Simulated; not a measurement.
# ZrGe (singlet): correlated methods under varied settings

What do other methods and options give for ZrGe (singlet) at this geometry, and how long do they take?

The runs use an electronic-structure code, Gaussian basis; the settings change from run to run.

1 further run of the same task is left out (for a known fault of the program).

### Step 1. The geometry

The geometry is a PBE0/def2-TZVP stationary point (not a proven minimum). No spin-orbit coupling is included. Elements past krypton take def2 core potentials. The filled d shell of Ge may be among the frozen orbitals whatever the setting's name suggests; the logs give the count.

2 atoms, charge 0, spin multiplicity 1.

Atoms are counted from 1 here; the program's logs count them from 0.

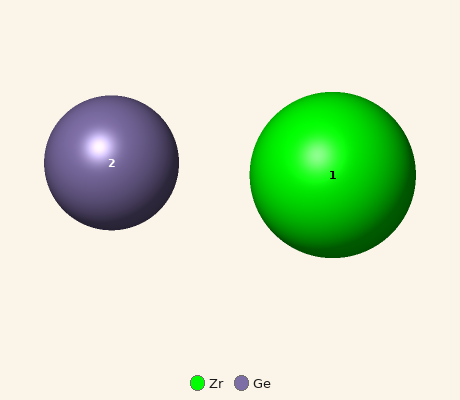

The geometry (zirconium green, germanium purple); atoms are numbered from 1 in the order of the file.

### Step 2. BCCD on RHF/def2-SVP

Contents of in.yaml:

```yaml
crystal:
  periodic: [false, false, false]
  atoms:
    - {symbol: Zr, position_ang: [0.000000, 0.000000, 0.000000]}
    - {symbol: Ge, position_ang: [0.000000, 0.000000, 2.378252]}
basis:
  gaussian: {orbitals: def2-SVP}
magnetization: {spin_polarized: false}
correlation: {method: bccd, electrons: outside_noble_gas}
scf: {omitted_lower_state_checks: [cluster_reference]}
output: {forces: true}
```

Started as:

```console
> dft run in.yaml --threads 1 --pin off --events-out ev --progress --plain --max-ram 2393MiB
```

The program printed (excerpt; [...] marks lines left out):

```text
Functional definition: HF
  name "HF"
  cite "Fock, Z. Phys. 61, 126 (1930) doi:10.1007/BF01340294"
  parent pbe
[...]
643 factors; integrals over basis functions are off by at most 4.9e-4 eV
[...]
mean field -57727.51835483 eV, -2121.4471704227 hartree, gradient 2.5e-6 eV, S^2 0.000000; 14 other end points of the search recorded, 0 dependent functions left out; unrestricted orbitals would lower it
18 core orbitals not correlated: weight in the atoms' cores, before any rotation towards them, 0.998 or more for the frozen orbitals, at most 0.001 for the correlated occupied ones
reference -57727.51835483 eV, -2121.4471704227 hartree; 4, 4 occupied and 41, 41 virtual orbitals, 643 factors
second order -5.60045423 eV of doubles, -0.00000000 eV of singles
cycle   1  -4.93049886 eV  change    6.7e-1 eV  update   1.8e-1
[...]
cycle  21  -5.46706392 eV  change    2.7e-7 eV  update   1.7e-7
WARN: the results are in doubt because among natural orbitals full CI differs from the method by -0.131 eV
[...]
Total energy: -57732.98541875 eV, -2121.6480813159 hartree
Atom 0 at     0.000000     0.000000     0.000000 Å, force    -0.000000     0.000000    -0.802522 eV/Å
Atom 1 at     0.000000     0.000000     2.378252 Å, force     0.000000    -0.000000     0.802522 eV/Å
Dipole moment:     0.000000    -0.000000    -0.627279 e Å
In doubt: among natural orbitals full CI differs from the method by -0.131 eV
Checks for a lower state left out: cluster_reference
```

Run time: 6.5 s. Hardware: 1 thread of Arm Neoverse V2, shared host.

From the report: correlation -5.4671 eV; largest double amplitude 0.19. The program marks this result as in doubt; its last lines say why.

### Step 3. HF/def2-SVPD

Contents of in.yaml:

```yaml
crystal:
  periodic: [false, false, false]
  atoms:
    - {symbol: Zr, position_ang: [0.000000, 0.000000, 0.000000]}
    - {symbol: Ge, position_ang: [0.000000, 0.000000, 2.378252]}
basis:
  gaussian: {orbitals: def2-SVPD}
magnetization: {spin_polarized: false}
hamiltonian: {xc: hf}
output: {forces: true, orbitals: {seedname: orbitals}}
```

Launched as before.

The program printed (excerpt; [...] marks lines left out):

```text
Functional definition: HF
  name "HF"
  cite "Fock, Z. Phys. 61, 126 (1930) doi:10.1007/BF01340294"
  parent pbe
[...]
685 factors; integrals over basis functions are off by at most 4.7e-4 eV
[...]
mean field -57727.57227644 eV, -2121.4491520053 hartree, gradient 2.2e-5 eV, S^2 0.000000; 3 other end points of the search recorded, 0 dependent functions left out
[...]
reference -57727.57227644 eV, -2121.4491520053 hartree; 22, 22 occupied and 50, 50 virtual orbitals, 685 factors
Total energy: -57727.57227644 eV, -2121.4491520053 hartree
Atom 0 at     0.000000     0.000000     0.000000 Å, force    -0.000000    -0.000000     0.110016 eV/Å
Atom 1 at     0.000000     0.000000     2.378252 Å, force     0.000000     0.000000    -0.110016 eV/Å
Dipole moment:     0.000000    -0.000000    -0.924017 e Å
```

Wall time 3.6 s (1 thread of Arm Neoverse V2, shared host).

### Step 4. CISD/def2-TZVPP

Contents of in.yaml:

```yaml
crystal:
  periodic: [false, false, false]
  atoms:
    - {symbol: Zr, position_ang: [0.000000, 0.000000, 0.000000]}
    - {symbol: Ge, position_ang: [0.000000, 0.000000, 2.378252]}
basis:
  gaussian: {orbitals: def2-TZVPP, point_charges: [{charge: -0.50, position_ang: [4.963, 0.013, 0.767]}]}
correlation: {active_space: {ras: {orbitals: [4, 0, 82], electrons: 8, max_holes: 2, max_particles: 2}, fixed_orbitals: true}}
accuracy: high
```

Same command.

The program printed (excerpt; [...] marks lines left out):

```text
Functional definition: HF
  name "HF"
  cite "Fock, Z. Phys. 61, 126 (1930) doi:10.1007/BF01340294"
  parent pbe
[...]
1436 factors; integrals over basis functions are off by at most 4.7e-9 eV
[...]
mean field -57735.14285604 eV, -2121.7273656739 hartree, gradient 3.9e-8 eV, S^2 0.000000; 15 other end points of the search recorded, 0 dependent functions left out
reference -57735.14285604 eV, -2121.7273656739 hartree; 22, 22 occupied and 82, 82 virtual orbitals, 1436 factors
state -57740.63487294 eV, -2121.9291935726 hartree
Total energy: -57740.63487294 eV, -2121.9291935726 hartree
```

Run time: 26 s. Hardware: 1 thread of Arm Neoverse V2, shared host; peak memory 0.58 GiB.

From the report: 148,093 determinants.

### Step 5. The runs in one table

 † marks a result that the program doubts.

```csv
level,correlated,functions,energy (eV),time
BCCD on RHF/def2-SVP †,outside noble gas,63,-57732.9854,6.5 s
HF/def2-SVPD,,72,-57727.5723,3.6 s
CISD/def2-TZVPP (beside a point charge),outside noble gas,104,-57740.6349,26 s
```

### Step 6. Results

```
quantity                                          value
    runs                                              3
quickest                            HF/def2-SVPD, 3.6 s
 slowest  CISD/def2-TZVPP (beside a point charge), 26 s
```

Total energies in different bases, with other cores or another treatment of relativity can't be set against each other. CISD/def2-TZVPP (beside a point charge) took 7 times as long as HF/def2-SVPD; the jobs differ in more than the method.
